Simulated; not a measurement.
# Thermal expansion of Rh

Rhodium (Rh) in the cubic space group Fm3̄m, a = 3.780 Å. Computed with PBEsol phonons from the program in the quasi-harmonic approximation.

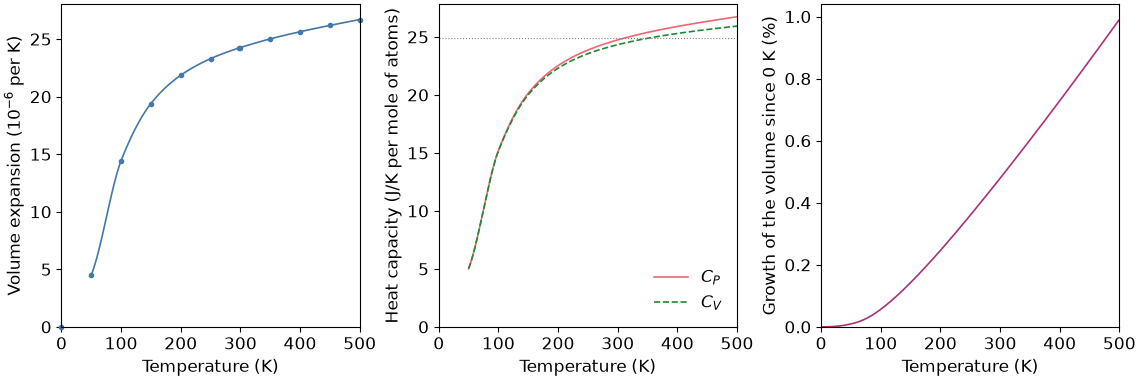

At 300 K the volume grows by 24.3 × 10⁻⁶ per kelvin, which is 8.1 × 10⁻⁶ for a length. At 500 K the heat capacity at constant pressure exceeds that at constant volume by 0.8 J/K per mole of atoms. From 0 to 500 K the volume grows by 0.99 % in all. These are quasi-harmonic values: phonons at several volumes, no other anharmonic effects.

Measured cost: 16 min on 4 threads of Arm Neoverse V1, shared host (DFPT phonons and thermal expansion, PBEsol, Rh, 1 atom, k-mesh 20×20×20, cutoff 487.2 eV, q-mesh 4×4×4).
